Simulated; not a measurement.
# A frame of liquid K2CO3 from 1100 K (108 atoms): where an added charge goes

Aim: add and remove one electron in a frame of liquid K2CO3 from 1100 K (108 atoms), with atoms held and relaxed, and read trapping energy and localisation.

Calculated with an electronic-structure code; Kohn-Sham DFT, PBE, PAW (set soft_2), plane waves.

### Step 1. The starting structure

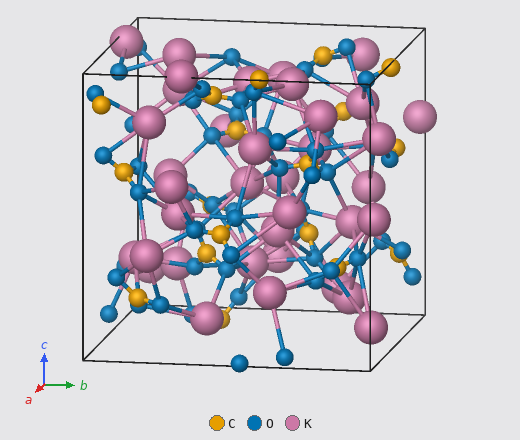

The starting structure, seen slightly off an axis (carbon orange, oxygen blue, potassium pink). Bonds to atoms that aren't drawn are left out. Some periodic images of atoms are drawn too.

The cell holds 108 atoms: 18 C, 54 O and 36 K. Its edges and angles: a = 12.892 Å, b = 12.892 Å, c = 12.892 Å, α = 90.0°, β = 90.0°, γ = 90.0°. 36 K+, 18 CO3 2- placed at random, at 1.93 g/cm³; overlaps pushed apart, then 10 ps at 1500 K with harmonic planar carbonate ions with charges +1 on C and -1 on O; Joung-Cheatham ions (J. Phys. Chem. B 112, 9020 (2008)); charges of ions scaled by 0.8. Snapshot after 20 ps at 1100 K and fixed volume. The starting density is a measured one.

What the set-up can't give: The starting topology of bonds comes from the classical model, and needn't be the one that DFT or experiment would give. Sampling is at Γ alone, for a cell whose shortest periodic width is 13 Å. The liquid is relaxed first, so the results are those of a frozen frame at zero temperature.

### Step 2. Single point at the start

A single point comes first, to see the forces before anything moves.

input.yaml reads:

```yaml
crystal:
  lattice:
    - [12.89176, 0.0, 0.0]
    - [0.0, 12.89176, 0.0]
    - [0.0, 0.0, 12.89176]
  atoms:
    - { symbol: C, position: [0.24782, 0.39082, 0.6694] }
    - { symbol: O, position: [0.16002, 0.3771, 0.70888] }
    - { symbol: O, position: [0.31356, 0.31801, 0.66163] }
    - { symbol: O, position: [0.27245, 0.48865, 0.65922] }
    - { symbol: C, position: [0.9085, 0.59623, 0.98493] }
    - { symbol: O, position: [0.90966, 0.6853, 0.01927] }
    - { symbol: O, position: [0.83927, 0.56401, 0.92597] }
    - { symbol: O, position: [0.99488, 0.54414, 0.00923] }
    - { symbol: C, position: [0.84089, 0.16064, 0.19352] }
    - { symbol: O, position: [0.88428, 0.24767, 0.1809] }
    - { symbol: O, position: [0.76094, 0.14882, 0.1537] }
    - { symbol: O, position: [0.87042, 0.09118, 0.26783] }
    - { symbol: C, position: [0.7906, 0.10246, 0.61971] }
    - { symbol: O, position: [0.69366, 0.13458, 0.62247] }
    - { symbol: O, position: [0.82251, 0.03691, 0.68185] }
    - { symbol: O, position: [0.85324, 0.16564, 0.56338] }
    - { symbol: C, position: [0.9937, 0.06249, 0.89216] }
    - { symbol: O, position: [0.00699, 0.15569, 0.88415] }
    - { symbol: O, position: [0.9083, 0.02539, 0.91315] }
    - { symbol: O, position: [0.07732, 0.0154, 0.91266] }
    - { symbol: C, position: [0.30076, 0.95558, 0.64073] }
    - { symbol: O, position: [0.25289, 0.87155, 0.63634] }
    - { symbol: O, position: [0.40523, 0.95448, 0.62159] }
    - { symbol: O, position: [0.25906, 0.03298, 0.67807] }
    - { symbol: C, position: [0.24961, 0.95761, 0.26269] }
    - { symbol: O, position: [0.21875, 0.99747, 0.17695] }
    - { symbol: O, position: [0.19457, 0.88711, 0.29225] }
    - { symbol: O, position: [0.33723, 0.9847, 0.29103] }
    - { symbol: C, position: [0.63949, 0.38254, 0.86797] }
    - { symbol: O, position: [0.60391, 0.47192, 0.84812] }
    - { symbol: O, position: [0.7294, 0.36221, 0.90737] }
    - { symbol: O, position: [0.57424, 0.30109, 0.83619] }
    - { symbol: C, position: [0.22275, 0.33095, 0.00383] }
    - { symbol: O, position: [0.2349, 0.23477, 0.01889] }
    - { symbol: O, position: [0.17552, 0.38474, 0.07507] }
    - { symbol: O, position: [0.25652, 0.37556, 0.92684] }
    - { symbol: C, position: [0.56473, 0.98874, 0.97356] }
    - { symbol: O, position: [0.61263, 0.91211, 0.9385] }
    - { symbol: O, position: [0.50809, 0.03105, 0.91163] }
    - { symbol: O, position: [0.55111, 0.00427, 0.07483] }
    - { symbol: C, position: [0.22527, 0.30008, 0.40094] }
    - { symbol: O, position: [0.19567, 0.2146, 0.43645] }
    - { symbol: O, position: [0.31815, 0.3222, 0.42138] }
    - { symbol: O, position: [0.16693, 0.36694, 0.37165] }
    - { symbol: C, position: [0.52884, 0.34045, 0.29401] }
    - { symbol: O, position: [0.56778, 0.41716, 0.24942] }
    - { symbol: O, position: [0.54988, 0.31018, 0.38037] }
    - { symbol: O, position: [0.47042, 0.28718, 0.2351] }
    - { symbol: C, position: [0.69142, 0.82512, 0.2953] }
    - { symbol: O, position: [0.66256, 0.74576, 0.24008] }
    - { symbol: O, position: [0.62501, 0.88496, 0.31586] }
    - { symbol: O, position: [0.79464, 0.82448, 0.30375] }
    - { symbol: C, position: [0.59471, 0.70707, 0.63249] }
    - { symbol: O, position: [0.5301, 0.76052, 0.59333] }
    - { symbol: O, position: [0.66468, 0.74488, 0.69592] }
    - { symbol: O, position: [0.60185, 0.60888, 0.61626] }
    - { symbol: C, position: [0.30195, 0.65318, 0.33149] }
    - { symbol: O, position: [0.35175, 0.68236, 0.25631] }
    - { symbol: O, position: [0.3436, 0.6338, 0.42235] }
    - { symbol: O, position: [0.21296, 0.62196, 0.3231] }
    - { symbol: C, position: [0.34399, 0.71091, 0.96128] }
    - { symbol: O, position: [0.3601, 0.79603, 0.99682] }
    - { symbol: O, position: [0.25239, 0.68951, 0.93379] }
    - { symbol: O, position: [0.42564, 0.6619, 0.92559] }
    - { symbol: C, position: [0.01705, 0.71896, 0.70331] }
    - { symbol: O, position: [0.97137, 0.79257, 0.67032] }
    - { symbol: O, position: [0.07821, 0.66682, 0.64383] }
    - { symbol: O, position: [0.99486, 0.6766, 0.78734] }
    - { symbol: C, position: [0.87964, 0.45641, 0.43305] }
    - { symbol: O, position: [0.93172, 0.50233, 0.37371] }
    - { symbol: O, position: [0.80116, 0.49246, 0.47641] }
    - { symbol: O, position: [0.91485, 0.3712, 0.45258] }
    - { symbol: K, position: [0.55135, 0.09676, 0.27536] }
    - { symbol: K, position: [0.01824, 0.04428, 0.13781] }
    - { symbol: K, position: [0.45557, 0.2307, 0.96812] }
    - { symbol: K, position: [0.44922, 0.46652, 0.52932] }
    - { symbol: K, position: [0.72748, 0.27885, 0.469] }
    - { symbol: K, position: [0.40642, 0.468, 0.87019] }
    [... 24 atom lines left out ...]
    - { symbol: K, position: [0.85504, 0.62278, 0.23154] }
    - { symbol: K, position: [0.07449, 0.7972, 0.91543] }
    - { symbol: K, position: [0.53647, 0.58885, 0.38485] }
    - { symbol: K, position: [0.27347, 0.18772, 0.20335] }
    - { symbol: K, position: [0.73539, 0.38068, 0.10923] }
    - { symbol: K, position: [0.22261, 0.18738, 0.80045] }
kpoints:
  mp_grid: { grid: [1, 1, 1] }
hamiltonian:
  xc: pbe
scf:
  occupations: { method: fixed }
output:
  forces: true
```

Command:

```console
> dft run input.yaml --threads 4 --pin off --max-ram 8192MiB --backend cpu --events-out ev --progress --plain --runs-dir out
```

Numbers of over 12 decimals in the logs are rounded to 6 here.

Log:

```text
[...]
Pseudopotentials: kind: paw
Pseudopotential: C, paw, valence charge 4, recommended cutoff 420 eV (normal), C.paw
Pseudopotential: O, paw, valence charge 6, recommended cutoff 420 eV (normal), O.paw
Pseudopotential: K, paw, valence charge 9, recommended cutoff 420 eV (normal), K.paw
[... 5 lines on functional and potentials left out ...]
Crystal: 108 atoms, lattice volume = 2142.578 Å³
Basis set: ecut = 420 eV, 41923 PW (Γ), exchange–correlation on 180×180×180 points (8 copies of the dense FFT grid, shifted against one another)
Bands: 468, of which v1, the nominal top of the filled ones, is band 360 counted from 1 (359 counted from 0)
Symmetry: 1 space group operations
Space group: P1 (ITA 1), of the structure as read, at distance tolerance 1.3e-4 Å
k-points: 1
[... 7 lines on functional and potentials left out ...]
Initial density: superposition of atomic densities (neutral atoms: chi_scale 0, normalization atom), corrected by the library's trained network
Initial wavefunctions: pseudopotential atomic-orbital guess
[...]
SCF iter   1: F=—  HF=-90550.218143 eV  |F-HF|=—  |Δ(HF+E_count)|=         —  Δρ=2.86e-3  dr2=3.70e-1  ethr=1.77e-3  ⟨swp⟩=6.0  Hψ=1482  notcnv=0  defer=104
preconditioner: auto → Resta (q_TF=auto, 2.275 Å⁻¹)  ε∞=2.7  [insulator: Δε(μ)=1.577 eV  Ē_g=15.386 eV  n_scr=436 (ndim 8)  ℏωp=20.3 eV  f_vac=0.248  ε∞_Penn≈2.7]
[...]
SCF iter  10: F=—  HF=-90550.167726 eV  |F-HF|=—  |Δ(HF+E_count)|=   4.30e-7  Δρ=2.93e-6  dr2=1.72e-7  ethr=8.61e-11  ⟨swp⟩=3.0  Hψ=687  notcnv=0  defer=104
SCF iter  11: F=-90550.167726 eV  HF=-90550.167726 eV  |F-HF|=7.23e-9  |Δ(HF+E_count)|=  7.86e-10  Δρ=9.03e-7  dr2=1.74e-8  ethr=1.39e-11  ⟨swp⟩=4.0  Hψ=1316  notcnv=0
SCF 1 converged in 11 iterations: F = -90550.167726 eV  dr2 = 1.74e-8
[...]
SCF converged after 11 iterations
Free energy (F): -90550.167726 eV
Harris-Foulkes:  -90550.167726 eV  (|F-HF|=7.23e-9)
Internal energy: -90550.167726 eV  (E = F + TS)
E sigma→0 (E₀):  -90550.167726 eV
Fermi energy:    4.125641 eV
--- Per-component energies (eV) ---
[...]
Σ components = -90550.167726   (vs F -90550.167726, Δ=0.00e0)
--- Forces (eV/Å), atoms counted from 1 ---
  atom   1  C      1.73046285     1.11771225     1.43980761
  atom   2  O     -3.52289737    -1.56535065     0.41553036
  atom   3  O      0.86149988    -0.48720002    -0.55377895
  atom   4  O      1.43873290     1.13601123    -1.13231561
[...]
atom 108  K     -0.26745609     0.51807033    -0.22225606
  max |Σ_I F_I| component: 5.74e-5 eV/Å
```

Elapsed: 36 s, on 4 threads of Arm Neoverse V1, shared host; peak memory 2.6 GiB.

The column dr2 measures how far the density is from self-consistency, as an energy; F and HF (Harris–Foulkes) agree once it is small.

The r.m.s. force at the start is 2.4 eV/Å.

### Step 3. Relaxation

The atoms are relaxed in the fixed cell, aiming at the force tolerance of the input.

input.yaml reads:

```yaml
crystal:
  lattice:
    - [12.89176, 0.0, 0.0]
    - [0.0, 12.89176, 0.0]
    - [0.0, 0.0, 12.89176]
  atoms:
    [... the 108 atom lines of step 2 ...]
kpoints:
  mp_grid: { grid: [1, 1, 1] }
hamiltonian:
  xc: pbe
scf:
  occupations: { method: fixed }
output:
  forces: true
relax:
  f_tol: 0.06
  max_steps: 150
```

Log:

```text
[...]
Crystal: 108 atoms, lattice volume = 2142.578 Å³
Basis set: ecut = 420 eV, 41923 PW (Γ), exchange–correlation on 180×180×180 points (8 copies of the dense FFT grid, shifted against one another)
Bands: 468, of which v1, the nominal top of the filled ones, is band 360 counted from 1 (359 counted from 0)
Symmetry: 1 space group operations
[...]
k-points: 1
[...]
SCF iter   1: F=—  HF=-90550.218146 eV  |F-HF|=—  |Δ(HF+E_count)|=         —  Δρ=2.86e-3  dr2=3.70e-1  ethr=1.77e-3  ⟨swp⟩=6.0  Hψ=1482  notcnv=0  defer=104
[...]
SCF iter   6: F=—  HF=-90550.167686 eV  |F-HF|=—  |Δ(HF+E_count)|=   2.31e-4  Δρ=1.08e-4  dr2=2.27e-4  ethr=1.09e-7  ⟨swp⟩=3.0  Hψ=769  notcnv=0  defer=106
SCF iter   7: F=-90550.167717 eV  HF=-90550.167719 eV  |F-HF|=2.19e-6  |Δ(HF+E_count)|=   3.27e-5  Δρ=3.31e-5  dr2=2.35e-5  ethr=1.25e-8  ⟨swp⟩=2.0  Hψ=1612  notcnv=0
SCF 1 converged in 7 iterations: F = -90550.167717 eV  dr2 = 2.35e-5
[...]
relax step   1: F+E_penalty+E_count = -90550.16771664 eV  Δ(F+E_penalty+E_count) = +0.000e0 eV  max|allowed force component| = 8.932e0 eV/Å  Δτ_max = 0.0000 Å  (7 SCF iters, dr2 threshold 9.00e-5 eV, accepted)
[...]
relax step   2: F+E_penalty+E_count = -90560.23990701 eV  Δ(F+E_penalty+E_count) = -1.007e1 eV  max|allowed force component| = 4.591e0 eV/Å  Δτ_max = 0.1950 Å  (7 SCF iters, dr2 threshold 1.00e-4 eV, accepted)
[...]
relax step   3: F+E_penalty+E_count = -90564.49892845 eV  Δ(F+E_penalty+E_count) = -4.259e0 eV  max|allowed force component| = 2.250e0 eV/Å  Δτ_max = 0.1948 Å  (8 SCF iters, dr2 threshold 1.00e-4 eV, accepted)
relax step   4: F+E_penalty+E_count = -90566.24053089 eV  Δ(F+E_penalty+E_count) = -1.742e0 eV  max|allowed force component| = 1.649e0 eV/Å  Δτ_max = 0.1957 Å  (7 SCF iters, dr2 threshold 1.00e-4 eV, accepted)
relax step   5: F+E_penalty+E_count = -90567.44430916 eV  Δ(F+E_penalty+E_count) = -1.204e0 eV  max|allowed force component| = 1.385e0 eV/Å  Δτ_max = 0.1924 Å  (7 SCF iters, dr2 threshold 1.00e-4 eV, accepted)
relax step   6: F+E_penalty+E_count = -90568.30937675 eV  Δ(F+E_penalty+E_count) = -8.651e-1 eV  max|allowed force component| = 9.604e-1 eV/Å  Δτ_max = 0.1946 Å  (7 SCF iters, dr2 threshold 1.00e-4 eV, accepted)
relax step   7: F+E_penalty+E_count = -90568.77281014 eV  Δ(F+E_penalty+E_count) = -4.634e-1 eV  max|allowed force component| = 5.728e-1 eV/Å  Δτ_max = 0.1962 Å  (6 SCF iters, dr2 threshold 1.00e-4 eV, accepted)
relax step   8: F+E_penalty+E_count = -90569.11561914 eV  Δ(F+E_penalty+E_count) = -3.428e-1 eV  max|allowed force component| = 5.759e-1 eV/Å  Δτ_max = 0.1937 Å  (6 SCF iters, dr2 threshold 1.00e-4 eV, accepted)
relax step   9: F+E_penalty+E_count = -90569.52102913 eV  Δ(F+E_penalty+E_count) = -4.054e-1 eV  max|allowed force component| = 4.005e-1 eV/Å  Δτ_max = 0.2000 Å  (7 SCF iters, dr2 threshold 1.00e-4 eV, accepted)
relax step  10: F+E_penalty+E_count = -90569.92160078 eV  Δ(F+E_penalty+E_count) = -4.006e-1 eV  max|allowed force component| = 3.771e-1 eV/Å  Δτ_max = 0.2000 Å  (7 SCF iters, dr2 threshold 7.76e-5 eV, accepted)
relax step  11: F+E_penalty+E_count = -90570.15491296 eV  Δ(F+E_penalty+E_count) = -2.333e-1 eV  max|allowed force component| = 8.664e-1 eV/Å  Δτ_max = 0.1943 Å  (7 SCF iters, dr2 threshold 6.88e-5 eV, accepted)
relax step  12: F+E_penalty+E_count = -90570.39808500 eV  Δ(F+E_penalty+E_count) = -2.432e-1 eV  max|allowed force component| = 6.132e-1 eV/Å  Δτ_max = 0.2000 Å  (7 SCF iters, dr2 threshold 1.00e-4 eV, accepted)
relax step  13: F+E_penalty+E_count = -90570.56677370 eV  Δ(F+E_penalty+E_count) = -1.687e-1 eV  max|allowed force component| = 7.968e-1 eV/Å  Δτ_max = 0.1975 Å  (7 SCF iters, dr2 threshold 1.00e-4 eV, accepted)
relax step  14: F+E_penalty+E_count = -90570.31977149 eV  Δ(F+E_penalty+E_count) = +2.470e-1 eV  max|allowed force component| = 2.094e0 eV/Å  Δτ_max = 0.1953 Å  (7 SCF iters, dr2 threshold 1.00e-4 eV, rejected (line search))
relax step  15: F+E_penalty+E_count = -90570.65055497 eV  Δ(F+E_penalty+E_count) = -8.378e-2 eV  max|allowed force component| = 7.868e-1 eV/Å  Δτ_max = 0.0965 Å  (10 SCF iters, accepted)
relax step  16: F+E_penalty+E_count = -90570.72174975 eV  Δ(F+E_penalty+E_count) = -7.119e-2 eV  max|allowed force component| = 7.504e-1 eV/Å  Δτ_max = 0.1000 Å  (5 SCF iters, dr2 threshold 1.00e-4 eV, accepted)
relax step  17: F+E_penalty+E_count = -90570.82521613 eV  Δ(F+E_penalty+E_count) = -1.035e-1 eV  max|allowed force component| = 6.906e-1 eV/Å  Δτ_max = 0.1448 Å  (6 SCF iters, dr2 threshold 1.00e-4 eV, accepted)
relax step  18: F+E_penalty+E_count = -90570.87689709 eV  Δ(F+E_penalty+E_count) = -5.168e-2 eV  max|allowed force component| = 7.363e-1 eV/Å  Δτ_max = 0.1990 Å  (7 SCF iters, dr2 threshold 1.00e-4 eV, accepted)
[...]
relax step  44: F+E_penalty+E_count = -90571.94158478 eV  Δ(F+E_penalty+E_count) = -8.902e-3 eV  max|allowed force component| = 3.363e-1 eV/Å  Δτ_max = 0.0985 Å  (9 SCF iters, accepted)
[...]
relax step  47: F+E_penalty+E_count = -90571.99903655 eV  Δ(F+E_penalty+E_count) = +2.351e-2 eV  max|allowed force component| = 1.561e-1 eV/Å  Δτ_max = 0.2000 Å  (10 SCF iters, rejected (line search))
relax step  48: F+E_penalty+E_count = -90572.03106511 eV  Δ(F+E_penalty+E_count) = -8.521e-3 eV  max|allowed force component| = 1.209e-1 eV/Å  Δτ_max = 0.0975 Å  (9 SCF iters, accepted)
relax step  49: F+E_penalty+E_count = -90572.02727590 eV  Δ(F+E_penalty+E_count) = +3.789e-3 eV  max|allowed force component| = 2.413e-1 eV/Å  Δτ_max = 0.0963 Å  (9 SCF iters, rejected (line search))
relax step  50: F+E_penalty+E_count = -90572.03460873 eV  Δ(F+E_penalty+E_count) = -3.544e-3 eV  max|allowed force component| = 6.495e-2 eV/Å  Δτ_max = 0.0482 Å  (9 SCF iters, accepted)
relax step  51: F+E_penalty+E_count = -90572.03757172 eV  Δ(F+E_penalty+E_count) = -2.963e-3 eV  max|allowed force component| = 4.626e-2 eV/Å  Δτ_max = 0.0487 Å  (8 SCF iters, accepted)
relax step  52: F+E_penalty+E_count = -90572.04073506 eV  Δ(F+E_penalty+E_count) = -3.163e-3 eV  max|allowed force component| = 1.066e-1 eV/Å  Δτ_max = 0.0731 Å  (8 SCF iters, accepted)
[...]
relax step  57: F+E_penalty+E_count = -90572.05344381 eV  Δ(F+E_penalty+E_count) = +3.732e-3 eV  max|allowed force component| = 1.085e0 eV/Å  Δτ_max = 0.1739 Å  (5 SCF iters, dr2 threshold 1.00e-4 eV, rejected (line search))
relax step  58: F+E_penalty+E_count = -90572.08009136 eV  Δ(F+E_penalty+E_count) = -2.292e-2 eV  max|allowed force component| = 5.027e-1 eV/Å  Δτ_max = 0.0852 Å  (9 SCF iters, accepted)
[...]
relax step  63: F+E_penalty+E_count = -90572.17603950 eV  Δ(F+E_penalty+E_count) = +5.546e-3 eV  max|allowed force component| = 2.474e-1 eV/Å  Δτ_max = 0.2000 Å  (10 SCF iters, rejected (line search))
relax step  64: F+E_penalty+E_count = -90572.19862691 eV  Δ(F+E_penalty+E_count) = -1.704e-2 eV  max|allowed force component| = 9.969e-2 eV/Å  Δτ_max = 0.0982 Å  (9 SCF iters, accepted)
relax step  65: F+E_penalty+E_count = -90572.21081647 eV  Δ(F+E_penalty+E_count) = -1.219e-2 eV  max|allowed force component| = 1.761e-1 eV/Å  Δτ_max = 0.0954 Å  (9 SCF iters, accepted)
[...]
relax step  67: F+E_penalty+E_count = -90572.23353867 eV  Δ(F+E_penalty+E_count) = -9.666e-3 eV  max|allowed force component| = 4.307e-1 eV/Å  Δτ_max = 0.0823 Å  (5 SCF iters, dr2 threshold 9.77e-5 eV, accepted)
relax step  68: F+E_penalty+E_count = -90572.25078338 eV  Δ(F+E_penalty+E_count) = -1.724e-2 eV  max|allowed force component| = 3.693e-1 eV/Å  Δτ_max = 0.0836 Å  (5 SCF iters, dr2 threshold 1.00e-4 eV, accepted)
relax step  69: F+E_penalty+E_count = -90572.28426849 eV  Δ(F+E_penalty+E_count) = -3.349e-2 eV  max|allowed force component| = 3.692e-1 eV/Å  Δτ_max = 0.1977 Å  (7 SCF iters, dr2 threshold 1.00e-4 eV, accepted)
relax step  70: F+E_penalty+E_count = -90572.29090995 eV  Δ(F+E_penalty+E_count) = -6.641e-3 eV  max|allowed force component| = 7.409e-1 eV/Å  Δτ_max = 0.1384 Å  (6 SCF iters, dr2 threshold 1.00e-4 eV, accepted)
relax step  71: F+E_penalty+E_count = -90572.34453930 eV  Δ(F+E_penalty+E_count) = -5.363e-2 eV  max|allowed force component| = 2.013e-1 eV/Å  Δτ_max = 0.2000 Å  (6 SCF iters, dr2 threshold 1.00e-4 eV, accepted)
relax step  72: F+E_penalty+E_count = -90572.37494360 eV  Δ(F+E_penalty+E_count) = -3.040e-2 eV  max|allowed force component| = 2.182e-1 eV/Å  Δτ_max = 0.2000 Å  (9 SCF iters, accepted)
relax step  73: F+E_penalty+E_count = -90572.38210709 eV  Δ(F+E_penalty+E_count) = -7.163e-3 eV  max|allowed force component| = 6.697e-1 eV/Å  Δτ_max = 0.2000 Å  (9 SCF iters, accepted)
relax step  74: F+E_penalty+E_count = -90572.38962450 eV  Δ(F+E_penalty+E_count) = -7.517e-3 eV  max|allowed force component| = 5.112e-1 eV/Å  Δτ_max = 0.0517 Å  (5 SCF iters, dr2 threshold 1.00e-4 eV, accepted)
relax step  75: F+E_penalty+E_count = -90572.42322353 eV  Δ(F+E_penalty+E_count) = -3.360e-2 eV  max|allowed force component| = 4.847e-2 eV/Å  Δτ_max = 0.1797 Å  (7 SCF iters, dr2 threshold 1.00e-4 eV, accepted)
relax step  76: F+E_penalty+E_count = -90572.42322526 eV  Δ(F+E_penalty+E_count) = -1.727e-6 eV  max|allowed force component| = 4.854e-2 eV/Å  Δτ_max = 0.0000 Å  (4 SCF iters, accepted)
relax step  77: F+E_penalty+E_count = -90572.42705136 eV  Δ(F+E_penalty+E_count) = -3.826e-3 eV  max|allowed force component| = 2.546e-1 eV/Å  Δτ_max = 0.0888 Å  (9 SCF iters, accepted)
relax step  78: F+E_penalty+E_count = -90572.43085874 eV  Δ(F+E_penalty+E_count) = -3.807e-3 eV  max|allowed force component| = 1.081e-1 eV/Å  Δτ_max = 0.0162 Å  (4 SCF iters, dr2 threshold 6.48e-5 eV, accepted)
[...]
relax step  79: F+E_penalty+E_count = -90572.43536449 eV  Δ(F+E_penalty+E_count) = -4.506e-3 eV  max|allowed force component| = 1.938e-2 eV/Å  Δτ_max = 0.0542 Å  (8 SCF iters, accepted)
SCF converged after 8 iterations
Free energy (F): -90572.435364 eV
[...]
Internal energy: -90572.435364 eV  (E = F + TS)
E sigma→0 (E₀):  -90572.435364 eV
Fermi energy:    2.646362 eV
[...]
Σ components = -90572.435364   (vs F -90572.435364, Δ=0.00e0)
--- Forces (eV/Å), atoms counted from 1 ---
  atom   1  C     -0.00039192    -0.00268734    -0.00357301
  atom   2  O     -0.00230261    -0.00140989    -0.00147827
  atom   3  O     -0.00040480     0.00105848    -0.00366406
  atom   4  O      0.00075028    -0.00010444    -0.00343724
[...]
atom 108  K      0.00217913     0.00178149    -0.00099744
  max |Σ_I F_I| component: 6.41e-5 eV/Å
--- Relaxed structure (79 steps of the walk, 72 accepted, 0 SCFs on fresh bases) ---
  F+E_penalty+E_count = -90572.43536449 eV   max|allowed force component| = 1.938e-2 eV/Å
  atoms:
    - { symbol: C, position: [0.254473, 0.395063, 0.652012] }
    - { symbol: O, position: [0.164016, 0.350838, 0.651125] }
    - { symbol: O, position: [0.339598, 0.340842, 0.645844] }
    - { symbol: O, position: [0.261296, 0.495661, 0.662148] }
[...]
- { symbol: K, position: [0.254227, 0.193849, 0.761940] }
```

Elapsed: 27 min, on 4 threads; peak memory 2.6 GiB.

The relaxation converged after 79 steps, 22.3 eV below its start, with a largest force component of 0.019 eV/Å.

(Part 1 of 3 ends here.)

[Logs are printed without paths, hosts, clocks, repeated set-up lines and the standing remarks that a program may print on its own settings, such as how far it seeks lower states.]

[Hosts, paths, dates, database ids (printed as entryN), source tags and the programs' standing remarks are cut or masked in the printed files.]
